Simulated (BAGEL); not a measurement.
# C2H3Cl (SMILES C=CCl): a chain of runs

Wanted: a single-point energy (HF/6-31G*), then a single-point energy (CASPT2(2,2)/6-31G*) of C2H3Cl. 

The calculation is run with BAGEL 1.2.2.

5 further runs of the same task are left out: 1 that didn't finish, 4 set aside as unsound or not needed.

**Experimental background.**

From NIST CCCBDB, for the gas: dipole moment 1.45 D.

The results are compared with them further down.

**1. The structure to begin with**

The species is C2H3Cl (6 atoms), meant as a singlet with charge 0. As SMILES, `C=CCl`. Geometry: relaxed at PBE0-D4/def2-TZVP.

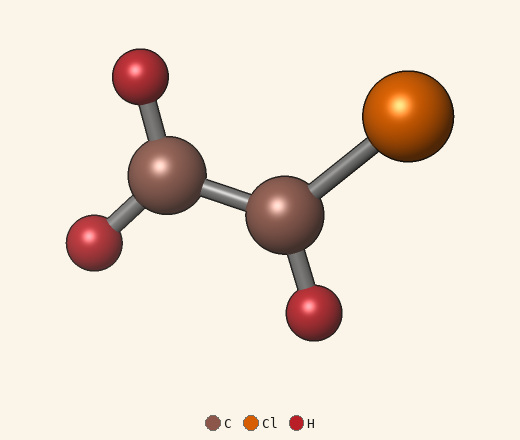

The structure, seen from a chosen angle (carbon brown, chlorine orange, hydrogen red).

**2. The energy at HF/6-31G(d) (density fitting with cc-pvqz-jkfit, spherical functions) (run 1)**

calc.json reads:

```json
{ "bagel" : [

{
  "title" : "molecule",
  "basis" : "6-31gs.json",
  "df_basis" : "cc-pvqz-jkfit",
  "angstrom" : true,
  "geometry" : [
    { "atom" : "C", "xyz" : [      -0.461860,       0.202020,      -0.539180 ] },
    { "atom" : "C", "xyz" : [       0.378470,      -0.011560,       0.455830 ] },
    { "atom" : "Cl", "xyz" : [       0.897380,      -1.579540,       0.939640 ] },
    { "atom" : "H", "xyz" : [      -0.883050,      -0.607730,      -1.121290 ] },
    { "atom" : "H", "xyz" : [      -0.744690,       1.217510,      -0.788270 ] },
    { "atom" : "H", "xyz" : [       0.813760,       0.779300,       1.053260 ] }
  ]
},

{ "title" : "hf" },

{ "title" : "print", "file" : "orbitals.molden", "orbitals" : true }

]}
```

The basis set 6-31G* is read from a file made from the Basis Set Exchange's data (not shown).

Run with:

```
$ BAGEL_NUM_THREADS=1 BAGEL calc.json > calc.out
```

The log of the run:

```text
* using 1 threads per process

  ===============================================================
  ===============================================================

  *** Geometry ***

  { "atom" : "C", "xyz" : [     -0.872789,      0.381762,     -1.018903 ] },
  { "atom" : "C", "xyz" : [      0.715205,     -0.021845,      0.861394 ] },
  { "atom" : "Cl", "xyz" : [      1.695802,     -2.984898,      1.775662 ] },
  { "atom" : "H", "xyz" : [     -1.668723,     -1.148443,     -2.118931 ] },
  { "atom" : "H", "xyz" : [     -1.407260,      2.300760,     -1.489614 ] },
  { "atom" : "H", "xyz" : [      1.537784,      1.472664,      1.990373 ] },

  Number of auxiliary basis functions:      513

  Since a DF basis is specified, we compute 2- and 3-index integrals:
    o Being stored without compression. Storage requirement is 0.011 GB

  Number of basis functions:       52
  Number of electrons      :       32

    * METHOD: MOLECULE                             0.22

  *** RHF ***

  === Nuclear Repulsion ===
    89.2688569740

      * DIIS with orbital gradients will be used.

  === RHF iteration (6-31gs.json) ===
      0       -536.87400097          0.01536034           0.03
      1       -536.92423476          0.00549061           0.03
      2       -536.93007048          0.00199206           0.03
      3       -536.93113905          0.00050313           0.03
      4       -536.93120718          0.00014228           0.03
      5       -536.93121931          0.00004751           0.03
      6       -536.93122053          0.00001491           0.03
      7       -536.93122064          0.00000399           0.03
      8       -536.93122064          0.00000122           0.03
      9       -536.93122065          0.00000057           0.03
     10       -536.93122065          0.00000019           0.03
     11       -536.93122065          0.00000006           0.03
     12       -536.93122065          0.00000002           0.03
     13       -536.93122065          0.00000000           0.03
    * SCF iteration converged.

    * Permanent dipole moment:
           (    0.241212,    -0.610147,     0.235694) a.u.

    * METHOD: HF                                   0.49

    * METHOD: PRINT                                0.01

  ===============================================================
```

Wall time 0.85 s (1 thread of Arm Neoverse V1, shared host); peak memory 0.14 GiB.

**3. The energy at CASPT2(2,2)/6-31G(d) (density fitting with cc-pvqz-jkfit, spherical functions, 2 states averaged) (run 2)**

job.json reads:

```json
{ "bagel" : [

{
  "title" : "molecule",
  "basis" : "6-31gs.json",
  "df_basis" : "cc-pvqz-jkfit",
  "angstrom" : "true",
  "geometry" : [
    { "atom" : "C", "xyz" : [   -0.461860,    0.202020,   -0.539180 ] },
    { "atom" : "C", "xyz" : [    0.378470,   -0.011560,    0.455830 ] },
    { "atom" : "Cl", "xyz" : [    0.897380,   -1.579540,    0.939640 ] },
    { "atom" : "H", "xyz" : [   -0.883050,   -0.607730,   -1.121290 ] },
    { "atom" : "H", "xyz" : [   -0.744690,    1.217510,   -0.788270 ] },
    { "atom" : "H", "xyz" : [    0.813760,    0.779300,    1.053260 ] }
  ]
},
{
  "title" : "hf"
},
{
  "title" : "casscf",
  "nstate" : 2,
  "nact" : 2,
  "nclosed" : 15,
  "active" : [16, 17],
  "maxiter" : 200,
  "natocc" : "true"
},
{
  "title" : "print",
  "file" : "orbitals.molden",
  "orbitals" : "true"
},
{
  "title" : "smith",
  "method" : "caspt2",
  "ms" : "true",
  "xms" : "true",
  "sssr" : "true",
  "shift" : 0.15,
  "block_diag_fock" : "true",
  "ncore" : 7
}

]}
```

The basis set 6-31G* is read from a file made from the Basis Set Exchange's data (not shown).

Run with:

```
$ BAGEL_NUM_THREADS=1 BAGEL job.json > job.out
```

The log of the run:

```text
* using 1 threads per process

  ===============================================================
  ===============================================================

  *** Geometry ***

  { "atom" : "C", "xyz" : [     -0.872789,      0.381762,     -1.018903 ] },
  { "atom" : "C", "xyz" : [      0.715205,     -0.021845,      0.861394 ] },
  { "atom" : "Cl", "xyz" : [      1.695802,     -2.984898,      1.775662 ] },
  { "atom" : "H", "xyz" : [     -1.668723,     -1.148443,     -2.118931 ] },
  { "atom" : "H", "xyz" : [     -1.407260,      2.300760,     -1.489614 ] },
  { "atom" : "H", "xyz" : [      1.537784,      1.472664,      1.990373 ] },

  Number of auxiliary basis functions:      513

  Since a DF basis is specified, we compute 2- and 3-index integrals:
    o Being stored without compression. Storage requirement is 0.011 GB

[... 18 lines left out ...]
    * SCF iteration converged.
[... 1 line left out ...]
    * Permanent dipole moment:
[... 27 lines left out ...]
    * Second-order optimization converged. *
[... 12 lines left out ...]
     * ci vector, state   0, <S^2> = 0.0000
[... 5 lines left out ...]
     * ci vector, state   1, <S^2> = 0.0000
[... 38 lines left out ...]
    * Zeroth order energy : state  0       -0.5997154908
    * Zeroth order energy : state  1       -0.2106986448

    * CASPT2 iteration is performed using redundant basis

      ---- iteration ----

        0    -0.35969662     0.00000000      0.02

        0    -0.40724585     0.00000000      0.02

      -------------------

    * CASPT2 energy : state  0     -537.3150446591
        w/o shift correction       -537.2961183429
        reference weight              0.8879611143

    * CASPT2 energy : state  1     -537.0343935276
        w/o shift correction       -537.0095273548
        reference weight              0.8577988388

    * MS-CASPT2 Heff
           -537.3150446591        0.0195068996
              0.0195068996     -537.0343935276

    * MS-CASPT2 rotation matrix
             -0.9976160802       -0.0690083798
              0.0690083798       -0.9976160802

    * XMS-CASPT2 rotation matrix
              0.9998271523        0.0185920826
             -0.0185920826        0.9998271523

    * MS-CASPT2 energy : state  0     -537.3163940154
    * MS-CASPT2 energy : state  1     -537.0330441713

    * METHOD: SMITH                                0.13

  ===============================================================
```

It took 5.1 s on 1 thread of Arm Neoverse V1, shared host; peak memory 0.14 GiB.

**4. Summary of results**

```
                                                                    quantity          value
                                              run 1, HF/6-31G*: total energy  -536.93122 Eh
                                             run 1, HF/6-31G*: dipole moment         1.77 D
                                               run 1, HF/6-31G*: HOMO energy      -10.05 eV
                                               run 1, HF/6-31G*: LUMO energy        4.33 eV
                                             run 1, HF/6-31G*: HOMO–LUMO gap       14.38 eV
                  run 2, CASPT2(2,2)/6-31G*: energy of the lowest of 2 roots  -537.31639 Eh
run 2, CASPT2(2,2)/6-31G*: lowest excitation energy within this active space        7.71 eV
```

At HF/6-31G*: Experiment gives 1.45 D for the dipole moment (NIST CCCBDB), so the computed value is 0.32 D (22 %) too high. The orbitals (run 2, CASPT2(2,2)/6-31G*) are averaged over several states, so each root lies above its own optimum (it can stand above Hartree-Fock), and forces and dipoles share that bias. The basis has no diffuse functions, so Rydberg states are missing or pushed up, and the true lowest state may lie lower.
